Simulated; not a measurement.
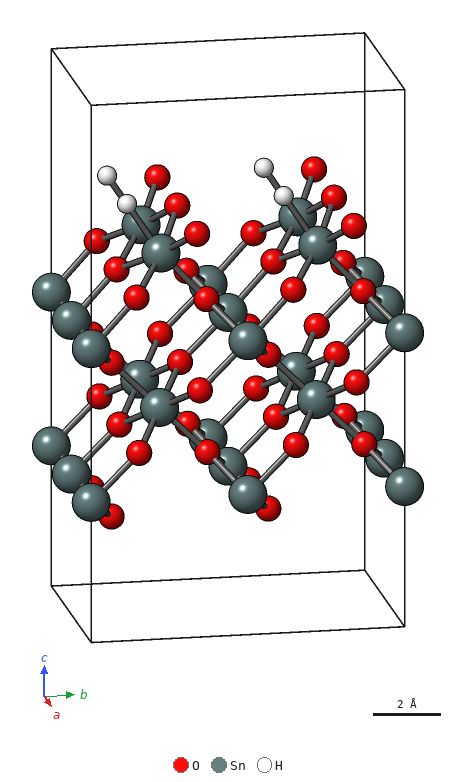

Fig. 1: The structure as given in the input (ball-and-stick view of the 2 × 2 repeat of the cell, with the vacuum cut short, seen slightly off an axis).

# Single-point calculation, with input and output: Sn₄HO₈ (part 1 of 2)

The run: single-point calculation of Sn₄HO₈ (slab, 13 atoms in the cell). Method and program: DFT, PBEsol, plane waves, PAW, spin-polarised.

The structure derives from a Materials Project entry. Figures and captions count atoms from 1; the log counts them from 0 in places.

## Input file
```yaml
crystal:
  lattice:
    - [3.2119791572, 0.0, 0.0]
    - [0.0, 4.7700658454, 0.0]
    - [0.0, 0.0, 28.0012228805]
  atoms:
    - { symbol: O, position: [0.5, 0.1936529226, 0.3035581709] }
    - { symbol: Sn, position: [0.0, 0.0, 0.3365609493] }
    - { symbol: O, position: [0.5, 0.8063470774, 0.3695637278] }
    - { symbol: O, position: [0.0, 0.3063470774, 0.388709054] }
    - { symbol: Sn, position: [0.5, 0.5, 0.4217118325] }
    - { symbol: O, position: [0.0, 0.6936529226, 0.4547146109] }
    - { symbol: O, position: [0.5, 0.1938030578, 0.474037531] }
    - { symbol: Sn, position: [0.0, 0.0002231814, 0.5069644156] }
    - { symbol: O, position: [0.5, 0.799407051, 0.5392675026] }
    - { symbol: O, position: [0.0, 0.2896961154, 0.5609918499] }
    - { symbol: Sn, position: [0.5, 0.5089854178, 0.5928039872] }
    - { symbol: O, position: [0.0, 0.6761989517, 0.628309768] }
    - { symbol: H, position: [0.5, 1.292324363, 0.6491832307], spin: 1.0 }
basis:
  ecutwfc: 420
kpoints:
  mp_grid: { grid: [8, 6, 1], shift: [0.5, 0.5, 0.0] }
hamiltonian:
  xc: pbesol
scf:
  occupations: { method: gaussian, width: 0.05 }
output:
  forces: true
  eigenvalues: true
magnetization:
  spin_polarized: true
efield:
  axis: 3
  dipole_correction: true
  ramp_width: 0.04
```

Machine: 2 threads of Intel Xeon @ 2.50GHz (Skylake/Cascade Lake), 189 GiB of memory available, shared host.

Launched with:
```bash
dft run input.yaml --threads 2 --pin off --max-ram 5120MiB --backend cpu --events-out ev --progress --plain --runs-dir out
```

## What the program printed
```
Engine: dft, x86_64-unknown-linux-gnu
Pseudopotentials: kind: paw
Pseudopotential: O, paw, valence charge 6, recommended cutoff 420 eV (normal), O.paw
Pseudopotential: Sn, paw, valence charge 14, recommended cutoff 420 eV (normal), Sn.paw
Pseudopotential: H, paw, valence charge 1, recommended cutoff 420 eV (normal), H.paw
Functional definition: PBEsol
  exchange = pbesol_x
  correlation = pbesol_c
Crystal: 13 atoms, lattice volume = 429.017 Å³
Basis set: ecut = 420 eV, 8385 PW (Γ), exchange–correlation on 48×64×384 points (8 copies of the dense FFT grid, shifted against one another)
Bands: 66, of which v1, the nominal top of the filled ones, is band 53 counted from 1 (52 counted from 0)
Symmetry: 2 space group operations
k-points: 12 of 48 (time reversal used)
Non-local potential: O, projectors of the file, l = 0: 2, l = 1: 2, l = 2: 1
Non-local potential: Sn, projectors of the file, l = 0: 2, l = 1: 2, l = 2: 2, l = 3: 2
Non-local potential: H, projectors of the file, l = 0: 2, l = 1: 1
PAW form: soft (Blöchl's): semilocal exchange-correlation on the pseudo side does not see the compensation charge
PAW frozen core: O, regenerated for the run's functional, and the local potential with it (the file was generated under x = pbe(κ = 0.804, μ = 0.2195149727645171), c = pbe(β = 0.06672455060314922))
PAW frozen core: Sn, regenerated for the run's functional, and the local potential with it (the file was generated under x = pbe(κ = 0.804, μ = 0.2195149727645171), c = pbe(β = 0.06672455060314922))
PAW one-centre angular grid: O, 110 points (default); XC on 64 Gauss nodes
PAW one-centre angular grid: Sn, 590 points (default); XC on 64 Gauss nodes
PAW one-centre angular grid: H, 110 points (default); XC on 64 Gauss nodes
Initial density: superposition of atomic densities (neutral atoms: chi_scale 0, normalization atom)
Starting moments: Σ|m| = 1 μB on 1 of 13 sites
Initial wavefunctions: pseudopotential atomic-orbital guess
Functional: x = pbesol(κ = 0.804, μ = 0.12345679012345678), c = pbesol(β = 0.046)
SCF iter   1: F=—  HF=-28308.529099 eV  |F-HF|=—  |Δ(HF+E_count)|=         —  Δρ=4.81e-2 (↑4.81e-2 ↓4.57e-2)  dr2=4.06e1  dr2_m=5.60e-2  M=1.000 μB ∫|m|=1.004 μB  β_m=0.30  ethr=3.10e-3  p=0.000 e·Å  D=1.31e-6 V/Å  ΔV_dip=-0.00 eV  dr2_dipole=4.18e-3  V_vac-E_F(+/−)=8.85/8.85 eV  ⟨swp⟩=7.5  Hψ=7365  notcnv=0  defer=15
efield: sawtooth ramp at fractional position 0.9564 (placed from the atoms, in the widest stretch of the axis that holds none; the zero of the levels goes with the place), width 0.0400; the density the first Hamiltonian is built on has a dipole p = 0.000 e·Å; the dipole correction subtracts the counter field D = 1.31e-6 V/Å, which shifts the + side's vacuum level by -0.00 eV against the − side's; the planar-averaged density in the ramp window peaks in size at 3.7e-6 e/Å³
preconditioner: auto → Resta (q_TF=auto, 2.158 Å⁻¹)  ε∞=2.0  [insulator: Δε(μ)=1.105 eV  Ē_g=18.620 eV  σ=0.050 eV  W_gap=1.00  n_scr=66 (ndim 8)  ℏωp=18.4 eV  f_vac=0.585  D(μ)=0.00/eV (n_scr^D=0)  ε∞_Penn≈2.0  vacuum switching on, ρ_ref=2.5e-2 e/Å³]
spin=Collinear: Resta preconditioning applied to the charge; magnetization (m = ρ↑ − ρ↓) channel mixes plain (no charge-response kernel on spin).
SCF iter   2: F=—  HF=-28298.010645 eV  |F-HF|=—  |Δ(HF+E_count)|=    1.05e1  Δρ=1.75e-2 (↑1.75e-2 ↓1.75e-2)  dr2=4.23e0  dr2_m=8.31e-2  M=1.000 μB ∫|m|=1.021 μB  β_m=0.30  ethr=3.10e-3  p=0.036 e·Å  D=1.51e-2 V/Å  ΔV_dip=-0.42 eV  dr2_dipole=5.41e-5  V_vac-E_F(+/−)=7.58/8.00 eV  ⟨swp⟩=4.7  Hψ=4040  notcnv=0  defer=218  κ⁻¹=1.0e0(r=1)
SCF iter   3: F=—  HF=-28297.177021 eV  |F-HF|=—  |Δ(HF+E_count)|=   8.34e-1  Δρ=1.19e-2 (↑1.10e-2 ↓1.19e-2)  dr2=8.71e-1  dr2_m=6.17e-2  M=1.000 μB ∫|m|=1.030 μB  β_m=0.30  ethr=3.10e-3  p=0.037 e·Å  D=1.57e-2 V/Å  ΔV_dip=-0.44 eV  dr2_dipole=8.17e-4  V_vac-E_F(+/−)=7.23/7.67 eV  ⟨swp⟩=2.5  Hψ=2377  notcnv=0  defer=218  κ⁻¹=2.8e-2(r=2)
SCF iter   4: F=—  HF=-28297.090214 eV  |F-HF|=—  |Δ(HF+E_count)|=   8.68e-2  Δρ=7.46e-3 (↑6.34e-3 ↓7.46e-3)  dr2=2.61e-1  dr2_m=4.78e-2  M=1.000 μB ∫|m|=1.035 μB  β_m=0.30  ethr=8.29e-4  p=0.024 e·Å  D=1.02e-2 V/Å  ΔV_dip=-0.29 eV  dr2_dipole=4.95e-7  V_vac-E_F(+/−)=7.18/7.47 eV  ⟨swp⟩=2.0  Hψ=1472  notcnv=0  defer=218  κ⁻¹=6.6e-3(r=3)
SCF iter   5: F=—  HF=-28297.083122 eV  |F-HF|=—  |Δ(HF+E_count)|=   7.09e-3  Δρ=3.26e-3 (↑3.26e-3 ↓2.52e-3)  dr2=8.75e-3  dr2_m=3.06e-2  M=1.000 μB ∫|m|=1.038 μB  β_m=0.30  ethr=2.49e-4  p=0.019 e·Å  D=8.05e-3 V/Å  ΔV_dip=-0.23 eV  dr2_dipole=1.13e-4  V_vac-E_F(+/−)=7.13/7.35 eV  ⟨swp⟩=2.4  Hψ=2093  notcnv=0  defer=218  κ⁻¹=2.3e-4(r=4)
SCF iter   6: F=—  HF=-28297.096414 eV  |F-HF|=—  |Δ(HF+E_count)|=   1.33e-2  Δρ=2.84e-3 (↑2.18e-3 ↓2.84e-3)  dr2=5.74e-3  dr2_m=2.38e-2  M=1.000 μB ∫|m|=1.044 μB  β_m=0.30  ethr=8.33e-6  p=0.024 e·Å  D=1.01e-2 V/Å  ΔV_dip=-0.28 eV  dr2_dipole=1.84e-5  V_vac-E_F(+/−)=7.05/7.34 eV  ⟨swp⟩=2.1  Hψ=2265  notcnv=0  defer=218  κ⁻¹=1.5e-4(r=5)
SCF iter   7: F=—  HF=-28297.106086 eV  |F-HF|=—  |Δ(HF+E_count)|=   9.67e-3  Δρ=2.38e-3 (↑1.70e-3 ↓2.38e-3)  dr2=4.04e-3  dr2_m=1.59e-2  M=1.000 μB ∫|m|=1.048 μB  β_m=0.30  ethr=5.47e-6  p=0.027 e·Å  D=1.13e-2 V/Å  ΔV_dip=-0.32 eV  dr2_dipole=3.22e-5  V_vac-E_F(+/−)=7.02/7.34 eV  ⟨swp⟩=2.1  Hψ=1996  notcnv=0  defer=218  κ⁻¹=1.3e-5(r=6)
SCF iter   8: F=—  HF=-28297.112075 eV  |F-HF|=—  |Δ(HF+E_count)|=   5.99e-3  Δρ=2.00e-3 (↑1.35e-3 ↓2.00e-3)  dr2=3.64e-3  dr2_m=1.07e-2  M=1.000 μB ∫|m|=1.051 μB  β_m=0.30  ethr=3.84e-6  p=0.025 e·Å  D=1.04e-2 V/Å  ΔV_dip=-0.29 eV  dr2_dipole=6.52e-6  V_vac-E_F(+/−)=7.04/7.33 eV  ⟨swp⟩=1.9  Hψ=1805  notcnv=0  defer=218  κ⁻¹=2.9e-6(r=7)
SCF iter   9: F=—  HF=-28297.115615 eV  |F-HF|=—  |Δ(HF+E_count)|=   3.54e-3  Δρ=1.34e-3 (↑1.34e-3 ↓1.03e-3)  dr2=6.19e-4  dr2_m=5.50e-3  M=1.000 μB ∫|m|=1.053 μB  β_m=1.20  ethr=3.46e-6  p=0.021 e·Å  D=8.72e-3 V/Å  ΔV_dip=-0.24 eV  dr2_dipole=5.72e-7  V_vac-E_F(+/−)=7.07/7.32 eV  ⟨swp⟩=2.5  Hψ=2002  notcnv=0  defer=218
Mixer restart at iter 9: flushing history
spin-set hold released at iteration 9 (site moments contracting): the magnetisation degrees of freedom join the quasi-Newton model from the next iteration; the mixer history was flushed
SCF iter  10: F=—  HF=-28297.120425 eV  |F-HF|=—  |Δ(HF+E_count)|=   4.81e-3  Δρ=8.79e-4 (↑9.82e-5 ↓8.79e-4)  dr2=3.84e-3  dr2_m=8.19e-4  M=1.000 μB ∫|m|=1.060 μB  β_m=1.20  ethr=5.89e-7  p=0.020 e·Å  D=8.64e-3 V/Å  ΔV_dip=-0.24 eV  dr2_dipole=1.97e-6  V_vac-E_F(+/−)=7.07/7.32 eV  ⟨swp⟩=3.0  Hψ=3073  notcnv=0  defer=218  κ⁻¹=1.0e0(r=1)
density mixer auto → broyden: gapped, with many states about μ (density of states about μ 0.55 of a free-electron gas's, 66 screened modes)
SCF iter  11: F=—  HF=-28297.120620 eV  |F-HF|=—  |Δ(HF+E_count)|=   1.94e-4  Δρ=4.85e-4 (↑1.73e-4 ↓4.85e-4)  dr2=1.58e-3  dr2_m=1.83e-4  M=1.000 μB ∫|m|=1.060 μB  β_m=1.20  ethr=5.89e-7  p=0.021 e·Å  D=8.71e-3 V/Å  ΔV_dip=-0.24 eV  dr2_dipole=5.48e-6  V_vac-E_F(+/−)=7.08/7.32 eV  ⟨swp⟩=2.5  Hψ=2141  notcnv=0  defer=218  κ⁻¹=7.6e-2(r=2)
SCF iter  12: F=—  HF=-28297.121188 eV  |F-HF|=—  |Δ(HF+E_count)|=   5.69e-4  Δρ=2.11e-4 (↑1.51e-4 ↓2.11e-4)  dr2=3.85e-4  dr2_m=2.19e-5  M=1.000 μB ∫|m|=1.061 μB  β_m=1.20  ethr=5.89e-7  p=0.019 e·Å  D=7.94e-3 V/Å  ΔV_dip=-0.22 eV  dr2_dipole=2.04e-8  V_vac-E_F(+/−)=7.10/7.32 eV  ⟨swp⟩=2.4  Hψ=2006  notcnv=0  defer=218  κ⁻¹=1.5e-2(r=3)
SCF iter  13: F=—  HF=-28297.121719 eV  |F-HF|=—  |Δ(HF+E_count)|=   5.31e-4  Δρ=7.35e-5 (↑7.30e-5 ↓7.35e-5)  dr2=5.11e-5  dr2_m=1.08e-6  M=1.000 μB ∫|m|=1.062 μB  β_m=1.20  ethr=3.67e-7  p=0.018 e·Å  D=7.65e-3 V/Å  ΔV_dip=-0.21 eV  dr2_dipole=4.58e-7  V_vac-E_F(+/−)=7.11/7.32 eV  ⟨swp⟩=2.1  Hψ=1967  notcnv=0  defer=218  κ⁻¹=1.9e-3(r=4)
SCF iter  14: F=—  HF=-28297.122138 eV  |F-HF|=—  |Δ(HF+E_count)|=   4.19e-4  Δρ=2.57e-5 (↑2.29e-5 ↓2.57e-5)  dr2=5.58e-6  dr2_m=3.62e-7  M=1.000 μB ∫|m|=1.063 μB  β_m=1.20  ethr=4.87e-8  p=0.018 e·Å  D=7.76e-3 V/Å  ΔV_dip=-0.22 eV  dr2_dipole=1.42e-9  V_vac-E_F(+/−)=7.10/7.32 eV  ⟨swp⟩=2.4  Hψ=2234  notcnv=0  defer=218  κ⁻¹=4.6e-4(r=5)
SCF iter  15: F=—  HF=-28297.122163 eV  |F-HF|=—  |Δ(HF+E_count)|=   2.47e-5  Δρ=1.11e-5 (↑1.02e-5 ↓1.11e-5)  dr2=1.02e-6  dr2_m=3.92e-9  M=1.000 μB ∫|m|=1.063 μB  β_m=1.20  ethr=5.31e-9  p=0.018 e·Å  D=7.76e-3 V/Å  ΔV_dip=-0.22 eV  dr2_dipole=7.01e-9  V_vac-E_F(+/−)=7.10/7.32 eV  ⟨swp⟩=2.6  Hψ=2197  notcnv=0  defer=218  κ⁻¹=1.1e-4(r=6)
SCF iter  16: F=—  HF=-28297.122166 eV  |F-HF|=—  |Δ(HF+E_count)|=   2.97e-6  Δρ=5.65e-6 (↑4.72e-6 ↓5.65e-6)  dr2=1.87e-7  dr2_m=1.84e-9  M=1.000 μB ∫|m|=1.063 μB  β_m=1.20  ethr=9.69e-10  p=0.018 e·Å  D=7.74e-3 V/Å  ΔV_dip=-0.22 eV  dr2_dipole=2.91e-10  V_vac-E_F(+/−)=7.11/7.32 eV  ⟨swp⟩=2.4  Hψ=2214  notcnv=0  defer=218  κ⁻¹=1.7e-5(r=7)
iter 17 met the thresholds in force, and the SCF goes on: an eigenvalue changes by 0.65 meV, over its tolerance of 0.50 meV (output.eigenvalues, Limitations)
SCF iter  17: F=-28297.122166 eV  HF=-28297.122166 eV  |F-HF|=3.12e-8  |Δ(HF+E_count)|=   2.13e-7  Δρ=1.96e-6 (↑1.96e-6 ↓1.84e-6)  dr2=3.02e-8  dr2_m=4.99e-10  M=1.000 μB ∫|m|=1.063 μB  β_m=1.20  ethr=9.52e-11  p=0.018 e·Å  D=7.73e-3 V/Å  ΔV_dip=-0.22 eV  dr2_dipole=5.04e-10  V_vac-E_F(+/−)=7.11/7.32 eV  ⟨swp⟩=21.4  Hψ=9105  notcnv=0  κ⁻¹=2.4e-6(r=8)
iter 18 met the thresholds in force, and the SCF goes on: an eigenvalue changes by 0.13 meV, over its tolerance of 0.06 meV (output.eigenvalues, Limitations)
SCF iter  18: F=-28297.122166 eV  HF=-28297.122166 eV  |F-HF|=1.14e-8  |Δ(HF+E_count)|=   2.69e-8  Δρ=7.72e-7 (↑6.75e-7 ↓7.72e-7)  dr2=3.69e-9  dr2_m=2.68e-10  M=1.000 μB ∫|m|=1.063 μB  β_m=1.00  ethr=2.87e-11  p=0.018 e·Å  D=7.73e-3 V/Å  ΔV_dip=-0.22 eV  dr2_dipole=9.89e-12  V_vac-E_F(+/−)=7.11/7.32 eV  ⟨swp⟩=3.7  Hψ=5349  notcnv=0
Mixer restart at iter 18: flushing history
SCF iter  19: F=-28297.122166 eV  HF=-28297.122166 eV  |F-HF|=5.79e-9  |Δ(HF+E_count)|=   1.40e-8  Δρ=5.90e-7 (↑2.99e-7 ↓5.90e-7)  dr2=5.36e-9  dr2_m=4.66e-10  M=1.000 μB ∫|m|=1.063 μB  ethr=3.51e-12  p=0.018 e·Å  D=7.73e-3 V/Å  ΔV_dip=-0.22 eV  dr2_dipole=9.65e-10  V_vac-E_F(+/−)=7.11/7.32 eV  ⟨swp⟩=3.3  Hψ=4943  notcnv=0
SCF 1 converged in 19 iterations: F = -28297.122166 eV  dr2 = 5.36e-9
  greatest PAW one-centre occupation: 0.996 electrons in one spin orbital (limit 2), on the Sn atom at site 7 (counted from 0), in its partial waves of l = 2
```

The run behind this (13 atoms in its input) took 2.3 min on 2 threads of Intel Xeon at 2.5 GHz (Skylake/Cascade Lake). The machine was shared with other jobs. The program was a development build.
